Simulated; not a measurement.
# Magnetic order in a calculation of CrTlS₂

CrTlS₂, trigonal, space group R3m (No. 160). Collinear spins, r²SCAN+U. Arrows show the moments; their direction in space is only a way to draw them. Other atoms are drawn small. Thin lines mark a cell that repeats in the calculation.

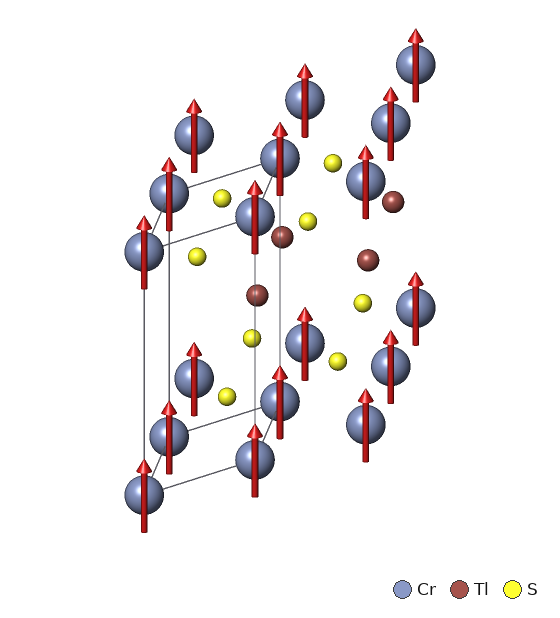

The Cr atoms carry 2.85 μB each, as the program attributes them to the atoms. The cell that ran holds one such atom, so the moments of all Cr atoms are parallel by construction. One run doesn't tell whether another order has a lower energy.

Run time: 4 min on 2 threads of Arm Neoverse V1, shared host (SCF and magnetic anisotropy, from a saved state, r2SCAN+U, spin-polarised, TlCrS2, 4 atoms, k-mesh 10×10×10, cutoff 500 eV). The earlier runs whose files it reads are not counted.
